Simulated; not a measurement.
# AlGeH+ (quartet): correlated methods under varied settings

What do other methods and options give for AlGeH+ (quartet) at this geometry, and how long do they take?

Method: the settings change from run to run; program: unnamed code, Gaussian basis.

24 further runs of the same task are left out: 2 for a known fault of the program, 8 that didn't finish, 14 set aside as unsound or not needed.

### 1 The geometry

The geometry is a PBE0/def2-TZVP stationary point (not a proven minimum) of the parent state, kept for this charge and spin. No spin-orbit coupling is included. The filled d shell of Ge may be among the frozen orbitals whatever the setting's name suggests; the logs give the count.

3 atoms, charge 1, spin multiplicity 4.

Atoms are counted from 1 here; the program's logs count them from 0.

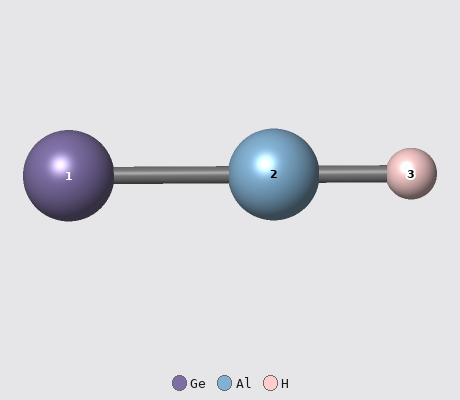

The geometry (germanium purple, aluminium light blue, hydrogen pink); atoms are numbered from 1 in the order of the file.

### 2 HF/6-31G

Contents of in.yaml:

```yaml
crystal:
  periodic: [false, false, false]
  atoms:
    - {symbol: Ge, position_ang: [0.000000, 0.000000, 2.125993]}
    - {symbol: Al, position_ang: [0.000000, 0.000000, -0.262451]}
    - {symbol: H, position_ang: [0.000000, 0.000000, -1.863543]}
basis:
  gaussian: {orbitals: 6-31G}
total_charge: 1
magnetization: {spin_polarized: true, initial_magnetization: 3}
hamiltonian: {xc: hf, pseudopotentials: {relativity: scalar}}
output: {orbitals: {seedname: orbitals}}
```

Started as:

```console
$ dft run in.yaml --threads 1 --pin off --events-out ev --progress --plain --max-ram 2393MiB
```

What it wrote:

```text
Functional definition: HF
  name "HF"
  cite "Fock, Z. Phys. 61, 126 (1930) doi:10.1007/BF01340294"
  parent pbe
  exchange = exact_x
  correlation = 0
423 factors; integrals over basis functions are off by at most 2.2e-4 eV
mean field evaluation 1: about -63536.4817 eV, gradient 7.9e0 eV
mean field evaluation 2: about -63536.5261 eV, gradient 7.9e0 eV
mean field evaluation 4: about -63537.2446 eV, gradient 1.8e0 eV
mean field evaluation 8: about -63537.3708 eV, gradient 2.8e-1 eV
mean field evaluation 16: about -63516.4110 eV, gradient 1.6e1 eV
mean field -63537.37604357 eV, -2334.9555024211 hartree, gradient 5.4e-5 eV, S^2 3.763717; 0 other end points of the search recorded, 0 dependent functions left out
reference -63537.37604357 eV, -2334.9555024211 hartree; 24, 21 occupied and 20, 23 virtual orbitals, 423 factors
Total energy: -63537.37604357 eV, -2334.9555024211 hartree
Relativity: scalar
```

It took 0.6 s on 1 thread of Arm Neoverse V1, shared host.

From the report: ⟨S²⟩ of the determinant 3.764 (pure quartet: 3.75).

### 3 BCCD(T) on ROHF/6-31G*

Contents of in.yaml:

```yaml
crystal:
  periodic: [false, false, false]
  atoms:
    - {symbol: Ge, position_ang: [0.000000, 0.000000, 2.125993]}
    - {symbol: Al, position_ang: [0.000000, 0.000000, -0.262451]}
    - {symbol: H, position_ang: [0.000000, 0.000000, -1.863543]}
basis:
  gaussian: {orbitals: "6-31G*"}
total_charge: 1
magnetization: {spin_polarized: false, initial_magnetization: 3}
correlation: {method: bccd_t, electrons: valence}
scf: {lower_state_search: off}
```

Launched as before.

What it wrote:

```text
Functional definition: HF
  name "HF"
  cite "Fock, Z. Phys. 61, 126 (1930) doi:10.1007/BF01340294"
  parent pbe
  exchange = exact_x
  correlation = 0
these checks for a lower state are left out or cut short: stability, starts, cluster_reference, orbital_swaps, neighbouring_geometries, increment
507 factors; integrals over basis functions are off by at most 9.3e-4 eV
mean field evaluation 1: about -63054.7065 eV, gradient 7.9e0 eV
mean field evaluation 2: about -63054.7202 eV, gradient 7.9e0 eV
mean field evaluation 4: about -63055.4696 eV, gradient 1.9e0 eV
mean field evaluation 8: about -63055.5476 eV, gradient 4.7e-1 eV
mean field evaluation 16: about -63055.5680 eV, gradient 1.1e-6 eV
mean field -63055.56801500 eV, -2317.2493839521 hartree, gradient 1.1e-6 eV, S^2 3.750000; 0 other end points of the search recorded, 0 dependent functions left out
14 core orbitals not correlated: weight in the atoms' cores, before any rotation towards them, 1.000 or more for the frozen orbitals, at most 0.000 for the correlated occupied ones
reference -63055.56801500 eV, -2317.2493839521 hartree; 10, 7 occupied and 32, 35 virtual orbitals, 507 factors
second order -6.88837050 eV of doubles, -0.04608853 eV of singles
cycle   1  -6.78268580 eV  change    1.5e-1 eV  update   8.0e-2
cycle   2  -7.09681694 eV  change   -3.1e-1 eV  update   3.9e-2
cycle   3  -7.14469462 eV  change   -4.8e-2 eV  update   2.7e-2
cycle   4  -7.13545124 eV  change    9.2e-3 eV  update   1.5e-2
cycle   5  -7.14437433 eV  change   -8.9e-3 eV  update   5.8e-3
cycle   6  -7.14107818 eV  change    3.3e-3 eV  update   2.0e-3
cycle   7  -7.14034907 eV  change    7.3e-4 eV  update   5.6e-4
cycle   8  -7.14080375 eV  change   -4.5e-4 eV  update   2.4e-4
cycle   9  -7.14075642 eV  change    4.7e-5 eV  update   1.1e-4
cycle  10  -7.14069917 eV  change    5.7e-5 eV  update   4.9e-5
cycle  11  -7.14075352 eV  change   -5.4e-5 eV  update   2.0e-5
cycle  12  -7.14072952 eV  change    2.4e-5 eV  update   8.0e-6
cycle  13  -7.14073461 eV  change   -5.1e-6 eV  update   3.7e-6
perturbative correction -0.20586622 eV, -0.0075654440 hartree
Total energy: -63062.91461583 eV, -2317.5193665530 hartree
Checks for a lower state left out: stability, starts, cluster_reference, orbital_swaps, neighbouring_geometries, increment
```

It took 2.5 s on 1 thread of Arm Neoverse V1, shared host.

From the report: correlation -7.3466 eV; largest double amplitude 0.06.

### 4 CCSD/cc-pVDZ

Contents of in.yaml:

```yaml
crystal:
  periodic: [false, false, false]
  atoms:
    - {symbol: Ge, position_ang: [0.000000, 0.000000, 2.125993]}
    - {symbol: Al, position_ang: [0.000000, 0.000000, -0.262451]}
    - {symbol: H, position_ang: [0.000000, 0.000000, -1.863543]}
basis:
  gaussian: {orbitals: cc-pVDZ}
total_charge: 1
magnetization: {spin_polarized: true, initial_magnetization: 3}
hamiltonian: {xc: {name: PBE0}}
correlation: {method: ccsd, electrons: outside_noble_gas}
accuracy: high
output: {forces: true}
```

Same command.

What it wrote:

```text
Functional definition: PBE0
  name "PBE0"
  cite "Adamo & Barone, J. Chem. Phys. 110, 6158 (1999) doi:10.1063/1.478522"
  cite "Perdew, Burke & Ernzerhof, Phys. Rev. Lett. 77, 3865 (1996) doi:10.1103/PhysRevLett.77.3865"
  parent pbe
  parameter a = 0.25
  parameter kappa = 0.804
  parameter beta = 0.06672455060314922
  exchange = (1 - a)*pbe_x(kappa = kappa, mu = beta*pi^2/3) + a*exact_x
  correlation = pbe_c(beta = beta)
950 factors; integrals over basis functions are off by at most 4.4e-9 eV
mean field evaluation 1: about -63109.6485 eV, gradient 6.4e0 eV
mean field evaluation 2: about -63109.6938 eV, gradient 6.3e0 eV
mean field evaluation 4: about -63110.0592 eV, gradient 1.1e0 eV
mean field evaluation 8: about -63110.0752 eV, gradient 2.7e-2 eV
mean field evaluation 16: about -63110.0752 eV, gradient 9.2e-5 eV
mean field -63110.07524488 eV, -2319.2524877041 hartree, gradient 2.6e-8 eV, S^2 3.753606; 0 other end points of the search recorded, 0 dependent functions left out
19 core orbitals not correlated: weight in the atoms' cores, before any rotation towards them, 0.999 or more for the frozen orbitals, at most 0.000 for the correlated occupied ones
reference -63062.58255730 eV, -2317.5071636270 hartree; 5, 2 occupied and 26, 29 virtual orbitals, 950 factors
second order -2.54566260 eV of doubles, -0.15064536 eV of singles
cycle   1  -3.12401184 eV  change   -4.3e-1 eV  update   6.0e-2
cycle   2  -3.27563373 eV  change   -1.5e-1 eV  update   2.0e-2
cycle   3  -3.29221897 eV  change   -1.7e-2 eV  update   6.8e-3
cycle   4  -3.29419534 eV  change   -2.0e-3 eV  update   2.9e-3
cycle   5  -3.29392088 eV  change    2.7e-4 eV  update   1.1e-3
cycle   6  -3.29375106 eV  change    1.7e-4 eV  update   5.0e-4
cycle   7  -3.29375149 eV  change   -4.3e-7 eV  update   2.2e-4
cycle   8  -3.29379819 eV  change   -4.7e-5 eV  update   8.3e-5
cycle   9  -3.29377979 eV  change    1.8e-5 eV  update   3.0e-5
cycle  10  -3.29378072 eV  change   -9.3e-7 eV  update   1.2e-5
cycle  11  -3.29378171 eV  change   -9.9e-7 eV  update   4.2e-6
cycle  12  -3.29378218 eV  change   -4.7e-7 eV  update   1.2e-6
cycle  13  -3.29378175 eV  change    4.3e-7 eV  update   4.3e-7
cycle  14  -3.29378156 eV  change    1.9e-7 eV  update   1.7e-7
cycle  15  -3.29378154 eV  change    1.8e-8 eV  update   6.1e-8
cycle  16  -3.29378155 eV  change   -6.6e-9 eV  update   3.4e-8
cycle  17  -3.29378156 eV  change   -4.8e-9 eV  update   2.2e-8
cycle  18  -3.29378156 eV  change   -2.3e-9 eV  update   6.5e-8
cycle  19  -3.29378156 eV  change  -5.6e-10 eV  update   2.5e-8
cycle  20  -3.29378156 eV  change    2.6e-9 eV  update   8.9e-9
cycle  21  -3.29378156 eV  change   2.3e-10 eV  update   4.0e-9
cycle  22  -3.29378156 eV  change   4.0e-10 eV  update   1.6e-9
cycle  23  -3.29378156 eV  change  -1.6e-10 eV  update  6.7e-10
the calculation of the forces begins
Total energy: -63065.87633885 eV, -2317.6282078666 hartree
Atom 0 at     0.000000     0.000000     2.125993 Å, force     0.000000    -0.000000    -0.109648 eV/Å
Atom 1 at     0.000000     0.000000    -0.262451 Å, force    -0.000000    -0.000000    -0.347630 eV/Å
Atom 2 at     0.000000     0.000000    -1.863543 Å, force     0.000000     0.000000     0.457279 eV/Å
Dipole moment:     0.000000     0.000000    -0.780138 e Å
```

Wall time 18 s (1 thread of Arm Neoverse V1, shared host).

From the report: ⟨S²⟩ of the determinant 3.754 (pure quartet: 3.75); correlation -3.2938 eV; T1 0.028; largest double amplitude 0.06. The orbitals are Kohn-Sham ones, so correlation energy and T1 don't compare with those on Hartree-Fock orbitals.

### 5 NEVPT4(SD)(7,7)/STO-3G

Contents of in.yaml:

```yaml
crystal:
  periodic: [false, false, false]
  atoms:
    - {symbol: Ge, position_ang: [0.000000, 0.000000, 2.125993]}
    - {symbol: Al, position_ang: [0.000000, 0.000000, -0.262451]}
    - {symbol: H, position_ang: [0.000000, 0.000000, -1.863543]}
basis:
  gaussian: {orbitals: STO-3G}
total_charge: 1
magnetization: {spin_polarized: false, initial_magnetization: 3}
hamiltonian: {pseudopotentials: {relativity: none}}
correlation: {method: fic_nevpt4_sd, electrons: outside_noble_gas, active_space: {window: {electrons: 7, orbitals: 7}}}
scf: {lower_state_search: off}
```

Same command.

What it wrote:

```text
Functional definition: HF
  name "HF"
  cite "Fock, Z. Phys. 61, 126 (1930) doi:10.1007/BF01340294"
  parent pbe
  exchange = exact_x
  correlation = 0
these checks for a lower state are left out or cut short: stability, starts, cluster_reference, orbital_swaps, neighbouring_geometries, increment
275 factors; integrals over basis functions are off by at most 9.8e-5 eV
mean field evaluation 1: about -62342.0740 eV, gradient 1.1e1 eV
mean field evaluation 2: about -62342.0738 eV, gradient 1.1e1 eV
mean field evaluation 4: about -62343.6514 eV, gradient 2.8e0 eV
mean field evaluation 8: about -62343.9454 eV, gradient 1.9e-4 eV
mean field -62343.94496059 eV, -2291.0977190579 hartree, gradient 4.5e-6 eV, S^2 3.750000; 0 other end points of the search recorded, 0 dependent functions left out
reference -62343.94496059 eV, -2291.0977190579 hartree; 24, 21 occupied and 4, 7 virtual orbitals, 275 factors
state -62344.85981522 eV, -2291.1313393456 hartree
state -62344.85981522 eV, -2291.1313393456 hartree; corrected -62345.30798618 eV, -2291.1478093247 hartree
Total energy: -62345.30798618 eV, -2291.1478093247 hartree
Checks for a lower state left out: stability, starts, cluster_reference, orbital_swaps, neighbouring_geometries, increment
```

Wall time 2.6 s (1 thread of Arm Neoverse V1, shared host).

From the report: 151 determinants; active occupations 1.98, 1.95, 1.00, 1.00, 1.00, 0.05, 0.01.

### 6 CCSDT on ROHF/def2-SVP

Contents of in.yaml:

```yaml
crystal:
  periodic: [false, false, false]
  atoms:
    - {symbol: Ge, position_ang: [0.000000, 0.000000, 2.125993]}
    - {symbol: Al, position_ang: [0.000000, 0.000000, -0.262451]}
    - {symbol: H, position_ang: [0.000000, 0.000000, -1.863543]}
basis:
  gaussian: {orbitals: def2-SVP, point_charges: [{charge: -0.50, position_ang: [4.764, 0.864, -0.997]}]}
total_charge: 1
magnetization: {spin_polarized: false, initial_magnetization: 3}
correlation: {method: ccsdt, electrons: outside_noble_gas}
output: {forces: true}
```

Same command.

What it wrote:

```text
Functional definition: HF
  name "HF"
  cite "Fock, Z. Phys. 61, 126 (1930) doi:10.1007/BF01340294"
  parent pbe
  exchange = exact_x
  correlation = 0
836 factors; integrals over basis functions are off by at most 1.5e-7 eV
mean field evaluation 1: about -63055.0093 eV, gradient 7.6e0 eV
mean field evaluation 2: about -63055.0192 eV, gradient 7.6e0 eV
mean field evaluation 4: about -63055.7307 eV, gradient 1.8e0 eV
mean field evaluation 8: about -63055.7967 eV, gradient 4.4e-1 eV
mean field evaluation 16: about -63055.8139 eV, gradient 1.9e-6 eV
mean field evaluation 32: about -63052.6658 eV, gradient 1.2e0 eV
mean field evaluation 64: about -63052.2829 eV, gradient 1.1e0 eV
mean field -63055.81386338 eV, -2317.2584187136 hartree, gradient 1.9e-6 eV, S^2 3.750000; 2 other end points of the search recorded, 0 dependent functions left out
mean field evaluation 96: about -63055.8775 eV, gradient 4.6e-1 eV
determinant -63055.81386338 eV, -2317.2584187136 hartree, with singles and doubles -63058.87429707 eV, -2317.3708875772 hartree
determinant -63052.67467746 eV, -2317.1430557588 hartree, with singles and doubles -63055.70562247 eV, -2317.2544409335 hartree
determinant -63052.66865715 eV, -2317.1428345163 hartree, with singles and doubles -63055.64995117 eV, -2317.2523950510 hartree
19 core orbitals not correlated: weight in the atoms' cores, before any rotation towards them, 1.000 or more for the frozen orbitals, at most 0.000 for the correlated occupied ones
reference -63055.81386338 eV, -2317.2584187136 hartree; 5, 2 occupied and 31, 34 virtual orbitals, 836 factors
second order -2.35908122 eV of doubles, -0.02644066 eV of singles
cycle   1  -2.82874874 eV  change   -4.4e-1 eV  update   7.5e-2
cycle   2  -3.12003971 eV  change   -2.9e-1 eV  update   4.0e-2
cycle   3  -3.18812848 eV  change   -6.8e-2 eV  update   2.4e-2
cycle   4  -3.20593226 eV  change   -1.8e-2 eV  update   1.4e-2
cycle   5  -3.21037522 eV  change   -4.4e-3 eV  update   4.6e-3
cycle   6  -3.20816982 eV  change    2.2e-3 eV  update   2.3e-3
cycle   7  -3.20849688 eV  change   -3.3e-4 eV  update   1.0e-3
cycle   8  -3.20959846 eV  change   -1.1e-3 eV  update   5.5e-4
cycle   9  -3.20951180 eV  change    8.7e-5 eV  update   2.7e-4
cycle  10  -3.20935308 eV  change    1.6e-4 eV  update   1.1e-4
cycle  11  -3.20943424 eV  change   -8.1e-5 eV  update   5.0e-5
cycle  12  -3.20948141 eV  change   -4.7e-5 eV  update   2.2e-5
cycle  13  -3.20949351 eV  change   -1.2e-5 eV  update   6.8e-6
cycle  14  -3.20949181 eV  change    1.7e-6 eV  update   3.3e-6
cycle  15  -3.20948738 eV  change    4.4e-6 eV  update   1.5e-6
cycle  16  -3.20948731 eV  change    7.6e-8 eV  update   6.3e-7
the calculation of the forces begins
Total energy: -63059.02335069 eV, -2317.3763651967 hartree
Atom 0 at     0.000000     0.000000     2.125993 Å, force     0.010939     0.001984    -0.252237 eV/Å
Atom 1 at     0.000000     0.000000    -0.262451 Å, force     0.308679     0.055982    -0.353146 eV/Å
Atom 2 at     0.000000     0.000000    -1.863543 Å, force    -0.048778    -0.008846     0.541745 eV/Å
Dipole moment:     0.085218     0.015455    -0.866869 e Å
```

It took 35 s on 1 thread of Arm Neoverse V1, shared host; peak memory 0.42 GiB.

From the report: correlation -3.2095 eV; T1 0.043; largest double amplitude 0.07.

### 7 All runs side by side

Where basis and cores are those of an earlier UCCSDT(Q)/cc-pVDZ run (-63066.1959 eV), and the state is the same kind, the miss against it is given.

```csv
level,correlated,functions,energy (eV),from UCCSDT(Q) (meV),time
HF/6-31G (relativity set),,44,-63537.3760,,0.6 s
BCCD(T) on ROHF/6-31G*,valence,56,-63062.9146,,2.5 s
CCSD/cc-pVDZ (on PBE0 orbitals),outside noble gas,50,-63065.8763,319.5,18 s
"NEVPT4(SD)(7,7)/STO-3G",outside noble gas,28,-62345.3080,,2.6 s
CCSDT on ROHF/def2-SVP (beside a point charge),outside noble gas,55,-63059.0234,,35 s
```

### 8 Outcome

| quantity | value |
| --- | --- |
| runs | 5 |
| quickest | HF/6-31G (relativity set), 0.6 s |
| slowest | CCSDT on ROHF/def2-SVP (beside a point charge), 35 s |

**Reading.** Total energies in different bases, with other cores or another treatment of relativity can't be set against each other. CCSDT on ROHF/def2-SVP (beside a point charge) took 58 times as long as HF/6-31G (relativity set); the jobs differ in more than the method. Cores frozen from Kohn-Sham orbitals shift the total energy.
